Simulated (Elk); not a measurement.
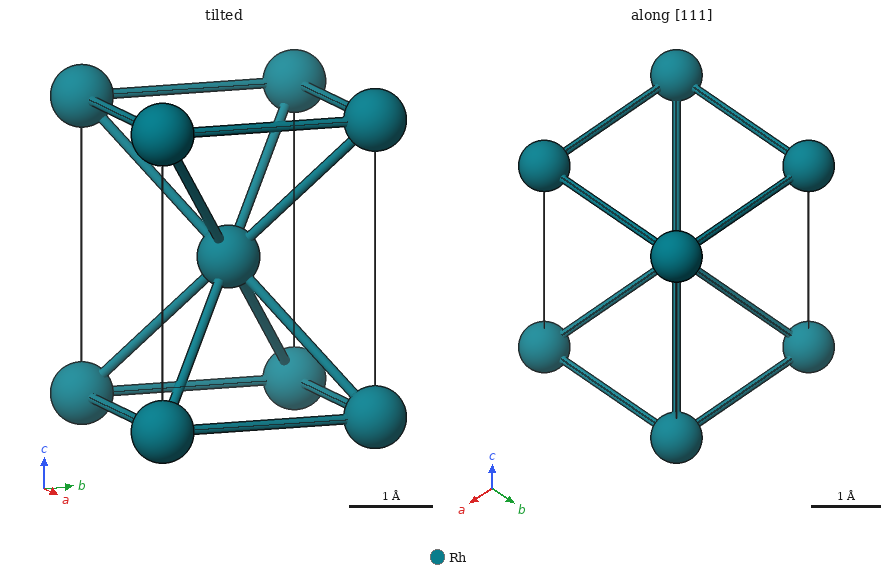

View slightly off an axis and along [111], drawn as a ball-and-stick model. The frame is the conventional unit cell; atoms at its boundary are shown with their periodic copies. Cell: a = 2.745 Å, b = 2.745 Å, c = 3.651 Å, α = 90.00°, β = 90.00°, γ = 90.00°.

Describe this structure.

The element is rhodium. Its lattice is body-centred tetragonal, its space group I4/mmm (No. 139). The cell holds two atoms. The coordination shell of Rh holds twelve Rh in a cuboctahedral arrangement at about 2.7 Å. The bonds build a three-dimensional framework.

Origin of the cell: a structure as deposited in the Crystallography Open Database. The cell was then strained or its atoms displaced on purpose. Elk was used for an electronic-structure calculation on it.

The Elk run behind this took 46 s on one thread (processor not recorded). Command: `OMP_NUM_THREADS=1 elk`.
